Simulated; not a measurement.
**The substitutional impurity I_Cl in SrCl2 (Fm-3m) at charge +1**

Wanted: the geometry of I_Cl at charge +1 in SrCl2 (Fm-3m), and the states that it brings. We take a cell of 54 host atoms with 1 Cl taken out and 1 I put in.

Calculated with an electronic-structure code; plane-wave PAW DFT, PBEsol; relaxation and single points of a defect supercell at fixed charge in a uniform background.

### 1. The structure

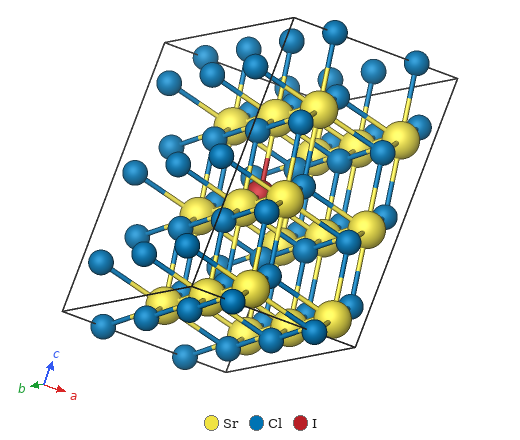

Start, viewed from a free direction; strontium yellow, chlorine blue, iodine red. Bonds to atoms that aren't drawn are left out. Some periodic images of atoms are drawn too.

The cell holds 54 atoms: 18 Sr, 35 Cl and 1 I. Its edges and angles: a = 9.769 Å, b = 14.653 Å, c = 14.653 Å, α = 60.0°, β = 60.0°, γ = 60.0°. It derives from SrCl2 (space group Fm-3m). Nearest the centre at fractional (0.625, 0.417, 0.417): I42 at 0.00 Å, Sr43 at 2.99 Å, Sr13 at 2.99 Å, Sr49 at 2.99 Å, Sr40 at 2.99 Å, Cl5 at 3.45 Å, Cl11 at 3.45 Å, Cl32 at 3.45 Å. The cell carries charge +1.

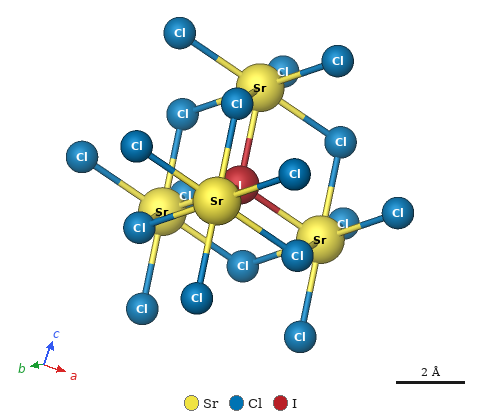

The atoms within 5 Å of the centre.

Structure file:

```xyz
54
Lattice="0.0000 6.9077 6.9077 10.3615 0.0000 10.3615 10.3615 10.3615 0.0000" Properties=species:S:1:pos:R:3 pbc="T T T"
Sr    0.0000    0.0000    0.0000
Cl    5.1807    5.1807    5.1807
Cl    1.7269    1.7269    1.7269
Sr    3.4538    3.4538    0.0000
Cl    8.6346    8.6346    5.1807
Cl    5.1807    5.1807    1.7269
Sr    6.9077    6.9077    0.0000
Cl   12.0884   12.0884    5.1807
Cl    8.6346    8.6346    1.7269
Sr    3.4538    0.0000    3.4538
Cl    8.6346    5.1807    8.6346
Cl    5.1807    1.7269    5.1807
Sr    6.9077    3.4538    3.4538
Cl   12.0884    8.6346    8.6346
Cl    8.6346    5.1807    5.1807
Sr   10.3615    6.9077    3.4538
Cl   15.5422   12.0884    8.6346
Cl   12.0884    8.6346    5.1807
Sr    6.9077    0.0000    6.9077
Cl   12.0884    5.1807   12.0884
Cl    8.6346    1.7269    8.6346
Sr   10.3615    3.4538    6.9077
Cl   15.5422    8.6346   12.0884
Cl   12.0884    5.1807    8.6346
Sr   13.8153    6.9077    6.9077
Cl   18.9961   12.0884   12.0884
Cl   15.5422    8.6346    8.6346
Sr    0.0000    3.4538    3.4538
Cl    5.1807    8.6346    8.6346
Cl    1.7269    5.1807    5.1807
Sr    3.4538    6.9077    3.4538
Cl    8.6346   12.0884    8.6346
Cl    5.1807    8.6346    5.1807
Sr    6.9077   10.3615    3.4538
Cl   12.0884   15.5422    8.6346
Cl    8.6346   12.0884    5.1807
Sr    3.4538    3.4538    6.9077
Cl    8.6346    8.6346   12.0884
Cl    5.1807    5.1807    8.6346
Sr    6.9077    6.9077    6.9077
Cl   12.0884   12.0884   12.0884
I     8.6346    8.6346    8.6346
Sr   10.3615   10.3615    6.9077
Cl   15.5422   15.5422   12.0884
Cl   12.0884   12.0884    8.6346
Sr    6.9077    3.4538   10.3615
Cl   12.0884    8.6346   15.5422
Cl    8.6346    5.1807   12.0884
Sr   10.3615    6.9077   10.3615
Cl   15.5422   12.0884   15.5422
Cl   12.0884    8.6346   12.0884
Sr   13.8153   10.3615   10.3615
Cl   18.9961   15.5422   15.5422
Cl   15.5422   12.0884   12.0884
```

Known beforehand: the electronic dielectric constant, 3.02, and the static one, 7.80, from a response run on this crystal (DFPT, PBEsol) at that run's own cell.

The cell's shortest repeat is 9.8 Å.

Spin is on, and the cell's moment is fixed at 1 μB.

### 2. Relaxing the atoms, PBEsol

Each atom starts 0.05 Å or so off its site in a random direction: a symmetric start keeps its symmetry, and would miss off-centre moves and Jahn–Teller distortions. Forces are taken at one point at (¼, ¼, ¼). The cell holds 1 electron fewer than the neutral one, with a uniform background that keeps it neutral on the whole. The electron count is odd, so at least one spin is unpaired; this run locks the moment at 1 μB.

qp1_M1.relax/input.yaml

```yaml
crystal:
  lattice:
    - [0.0, 3.45382961, 3.45382961]
    - [3.45382961, 0.0, 3.45382961]
    - [3.45382961, 3.45382961, 0.0]
  atoms:
    - { symbol: Sr, position: [0.0, 0.0, 0.0] }
    - { symbol: Cl, position: [0.75, 0.75, 0.75] }
    - { symbol: Cl, position: [0.25, 0.25, 0.25] }
  supercell: [2, 3, 3]
  defects: [{ substitution: { at: 41, symbol: I } }]
total_charge: 1
basis:
  ecutwfc: 420
  xc_grid: 2
hamiltonian:
  xc: pbesol
kpoints:
  mp_grid: { grid: [1, 1, 1], shift: [0.25, 0.25, 0.25] }
magnetization:
  spin_polarized: true
  initial_magnetization: 1
  spin_locking: { lock_magnetization: hard }
scf:
  occupations: { method: fixed }
  max_iter: 60
output:
  forces: true
  charged_corrections: { epsilon: 3.02, static_epsilon: 7.8 }
relax:
  f_tol: 0.02
  max_steps: 80
  random_displacement: { amplitude: 0.05, seed: 7787 }
checkpoint:
  write: "../qp1_M1.relax.run"
  compress: false
  write_wavefunctions: true
  write_every: 100000
```

On the command line:

```bash
> dft run input.yaml --threads 4 --pin off --max-ram 7536MiB --backend cpu --events-out ev --progress --plain --runs-dir out
```

Numbers of over 12 decimals in the logs are rounded to 6 here.

Output:

```text
[... repeated set-up lines and file paths are left out, and long positions are rounded to six places ...]
Engine: dft, aarch64-unknown-linux-gnu
Pseudopotentials: kind: paw
Pseudopotential: Sr, paw, valence charge 10, recommended cutoff 420 eV (normal), Sr.paw
Pseudopotential: Cl, paw, valence charge 7, recommended cutoff 420 eV (normal), Cl.paw
Pseudopotential: I, paw, valence charge 17, recommended cutoff 420 eV (normal), I.paw
Functional definition: PBEsol
  exchange = pbesol_x
  correlation = pbesol_c
Crystal: 54 atoms, lattice volume = 1483.219 Å³
Basis set: ecut = 420 eV, 29085 PW (Γ), exchange–correlation on 144×200×200 points (8 copies of the dense FFT grid, shifted against one another)
Bands: 275, of which v1, the nominal top of the filled ones, is band 221 counted from 1 (220 counted from 0)
Symmetry: 1 space group operations
k-points: 1
Non-local potential: Sr, projectors of the file, l = 0: 3, l = 1: 2, l = 2: 2
Non-local potential: Cl, projectors of the file, l = 0: 2, l = 1: 2, l = 2: 2
Non-local potential: I, projectors of the file, l = 0: 2, l = 1: 2, l = 2: 2, l = 3: 2
PAW form: soft (Blöchl's): semilocal exchange-correlation on the pseudo side does not see the compensation charge
PAW frozen core: Sr, regenerated for the run's functional, and the local potential with it (the file was generated under x = pbe(κ = 0.804, μ = 0.219515), c = pbe(β = 0.066725))
PAW frozen core: Cl, regenerated for the run's functional, and the local potential with it (the file was generated under x = pbe(κ = 0.804, μ = 0.219515), c = pbe(β = 0.066725))
PAW frozen core: I, regenerated for the run's functional, and the local potential with it (the file was generated under x = pbe(κ = 0.804, μ = 0.219515), c = pbe(β = 0.066725))
PAW one-centre angular grid: Sr, 110 points (default); XC on 64 Gauss nodes
PAW one-centre angular grid: Cl, 110 points (default); XC on 64 Gauss nodes
PAW one-centre angular grid: I, 590 points (default); XC on 64 Gauss nodes
Initial density: superposition of atomic densities (chi_scale 0.1, normalization cell, long waves kept (reshape's long-wave potential 0.22 eV rms))
Starting moments: Σ|m| = 1 μB on 54 of 54 sites
Initial wavefunctions: pseudopotential atomic-orbital guess
Functional: x = pbesol(κ = 0.804, μ = 0.123457), c = pbesol(β = 0.046)
SCF iter   1: F=—  HF=-107581.600520 eV  |F-HF|=—  |Δ(HF+E_count)|=         —  Δρ=2.29e-2 (↑2.20e-2 ↓2.29e-2)  dr2=5.99e1  dr2_m=1.00e-2  M=1.000 μB ∫|m|=1.016 μB  β_m=0.30  ethr=3.10e-3  ⟨swp⟩=10.0  Hψ=2676  notcnv=0  defer=104
preconditioner: auto → Resta (q_TF=auto, 2.229 Å⁻¹)  ε∞=3.0  [insulator: Δε(μ)=0.004 eV  Ē_g=13.618 eV  n_scr=280 (ndim 8)  ℏωp=19.2 eV  f_vac=0.011  ε∞_Penn≈3.0]
spin=Collinear: Resta preconditioning applied to the charge; magnetization (m = ρ↑ − ρ↓) channel mixes plain (no charge-response kernel on spin).
[...]
SCF iter   8: F=—  HF=-107557.248676 eV  |F-HF|=—  |Δ(HF+E_count)|=   1.27e-2  Δρ=1.55e-3 (↑1.25e-4 ↓1.55e-3)  dr2=5.58e-2  dr2_m=7.65e-3  M=1.000 μB ∫|m|=1.051 μB  β_m=0.58  ethr=8.07e-6  ⟨swp⟩=6.0  Hψ=903  notcnv=0  defer=105
SCF iter   9: F=—  HF=-107557.247303 eV  |F-HF|=—  |Δ(HF+E_count)|=   1.37e-3  Δρ=9.33e-4 (↑7.78e-5 ↓9.33e-4)  dr2=2.04e-2  dr2_m=2.85e-3  M=1.000 μB ∫|m|=1.052 μB  β_m=0.79  ethr=8.07e-6  ⟨swp⟩=3.0  Hψ=568  notcnv=0  defer=105
SCF iter  10: F=—  HF=-107557.247396 eV  |F-HF|=—  |Δ(HF+E_count)|=   9.27e-5  Δρ=1.53e-3 (↑5.99e-5 ↓1.53e-3)  dr2=5.74e-2  dr2_m=7.86e-3  M=1.000 μB ∫|m|=1.052 μB  β_m=0.59  ethr=4.62e-6  ⟨swp⟩=3.0  Hψ=676  notcnv=0  defer=105  recentre
[...]
SCF iter  51: F=-107557.246896 eV  HF=-107557.247237 eV  |F-HF|=3.40e-4  |Δ(HF+E_count)|=   1.79e-9  Δρ=1.42e-4 (↑7.18e-7 ↓1.42e-4)  dr2=4.93e-4  dr2_m=6.89e-5  M=1.000 μB ∫|m|=1.053 μB  β_m=0.00  ethr=1.09e-7  ⟨swp⟩=1.0  Hψ=454  notcnv=0  defer=105
SCF iter  52: F=-107557.246897 eV  HF=-107557.247237 eV  |F-HF|=3.40e-4  |Δ(HF+E_count)|=   2.32e-7  Δρ=1.42e-4 (↑6.99e-7 ↓1.42e-4)  dr2=4.92e-4  dr2_m=6.82e-5  M=1.000 μB ∫|m|=1.053 μB  β_m=0.00  ethr=1.09e-7  ⟨swp⟩=1.0  Hψ=454  notcnv=0  defer=105
SCF iter  53: F=-107557.246915 eV  HF=-107557.247236 eV  |F-HF|=3.21e-4  |Δ(HF+E_count)|=   4.60e-7  Δρ=1.50e-4 (↑6.68e-7 ↓1.50e-4)  dr2=4.99e-4  dr2_m=7.69e-5  M=1.000 μB ∫|m|=1.053 μB  β_m=0.00  ethr=1.09e-7  ⟨swp⟩=1.0  Hψ=454  notcnv=0  defer=105
SCF iter  54: F=-107557.222965 eV  HF=-107557.247236 eV  |F-HF|=2.43e-2  |Δ(HF+E_count)|=   2.59e-7  Δρ=1.38e-3 (↑6.61e-7 ↓1.38e-3)  dr2=3.91e-2  dr2_m=6.43e-3  M=1.000 μB ∫|m|=1.053 μB  β_m=0.00  ethr=1.09e-7  ⟨swp⟩=1.0  Hψ=454  notcnv=0  defer=105  recentre
SCF iter  55: F=-107557.140554 eV  HF=-107557.247250 eV  |F-HF|=1.07e-1  |Δ(HF+E_count)|=   1.34e-5  Δρ=2.54e-3 (↑6.25e-7 ↓2.54e-3)  dr2=1.56e-1  dr2_m=2.20e-2  M=1.000 μB ∫|m|=1.053 μB  β_m=0.00  ethr=1.09e-7  ⟨swp⟩=1.5  Hψ=456  notcnv=0  defer=105  recentre
SCF iter  56: F=-107557.245383 eV  HF=-107557.247236 eV  |F-HF|=1.85e-3  |Δ(HF+E_count)|=   1.36e-5  Δρ=3.92e-4 (↑6.70e-7 ↓3.92e-4)  dr2=3.06e-3  dr2_m=5.23e-4  M=1.000 μB ∫|m|=1.052 μB  β_m=0.00  ethr=1.09e-7  ⟨swp⟩=1.0  Hψ=454  notcnv=0  defer=105  recentre
SCF iter  57: F=-107557.246889 eV  HF=-107557.247236 eV  |F-HF|=3.47e-4  |Δ(HF+E_count)|=   5.15e-8  Δρ=1.65e-4 (↑6.70e-7 ↓1.65e-4)  dr2=5.81e-4  dr2_m=9.23e-5  M=1.000 μB ∫|m|=1.053 μB  β_m=0.00  ethr=1.09e-7  ⟨swp⟩=1.0  Hψ=454  notcnv=0  defer=105
SCF iter  58: F=-107557.140197 eV  HF=-107557.247236 eV  |F-HF|=1.07e-1  |Δ(HF+E_count)|=   1.39e-7  Δρ=2.54e-3 (↑6.66e-7 ↓2.54e-3)  dr2=1.56e-1  dr2_m=2.19e-2  M=1.000 μB ∫|m|=1.053 μB  β_m=0.00  ethr=1.09e-7  ⟨swp⟩=1.0  Hψ=1012  notcnv=0  recentre
SCF iter  59: F=-107557.246845 eV  HF=-107557.247236 eV  |F-HF|=3.91e-4  |Δ(HF+E_count)|=   1.31e-7  Δρ=1.57e-4 (↑6.69e-7 ↓1.57e-4)  dr2=5.78e-4  dr2_m=8.36e-5  M=1.000 μB ∫|m|=1.053 μB  β_m=0.00  ethr=1.09e-7  ⟨swp⟩=1.0  Hψ=1012  notcnv=0
SCF iter  60: F=-107557.246912 eV  HF=-107557.247236 eV  |F-HF|=3.24e-4  |Δ(HF+E_count)|=   7.19e-9  Δρ=1.40e-4 (↑6.68e-7 ↓1.40e-4)  dr2=4.75e-4  dr2_m=6.69e-5  M=1.000 μB ∫|m|=1.053 μB  β_m=0.00  ethr=1.09e-7  ⟨swp⟩=1.0  Hψ=1012  notcnv=0
Error: did not converge after 60 iterations: dr2 = 4.75e-4 (threshold 1.00e-5), under the density mixer `msr1`, which `scf.mixing.algorithm: auto` chose by the deck's other keys (a typed `msr1` with `scf.mixing.negative_modes: turned` turns such directions [...]
```

The job ended after 2.5 min (4 threads of Arm Neoverse V2, shared host; peak memory 3.7 GiB).

Reading the cycles: dr2 is the Hartree energy of the density residual (eV), the measure of convergence; HF is the Harris–Foulkes estimate of the energy, which meets the free energy F at convergence.

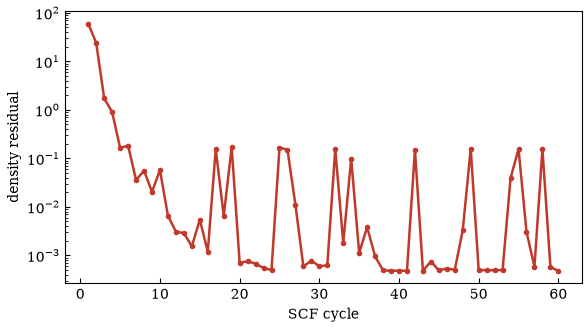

Residual by cycle in this run.

No converged result was reached; the numbers in the log don't describe the system.

After 60 cycles the residual stands at 4.7e-4, against 6.2e-4 at cycle 31 and a least value of 4.7e-4. The cap of 60 cycles in the input ended the loop.

The program's message: “Error: did not converge after 60 iterations: dr2 = 4.75e-4 (threshold 1.00e-5), under the density mixer `msr1`, which `scf.mixing.algorithm: auto` chose by the deck's other keys (a typed `msr1` with ` …”

[end of part 1 of 3]

[Logs are printed without paths, hosts, clocks, repeated set-up lines and the standing remarks that a program may print on its own settings, such as how far it seeks lower states.]

[Hosts, paths, dates, database ids (printed as entryN), source tags and the programs' standing remarks are cut or masked in the printed files.]

[A defect's name tells the site on which it was built; relaxed atoms can leave that site.]

[For some hosts the program warned that the k-mesh of the response run may be too coarse for force constants and the static dielectric constant; such warnings are not shown here.]
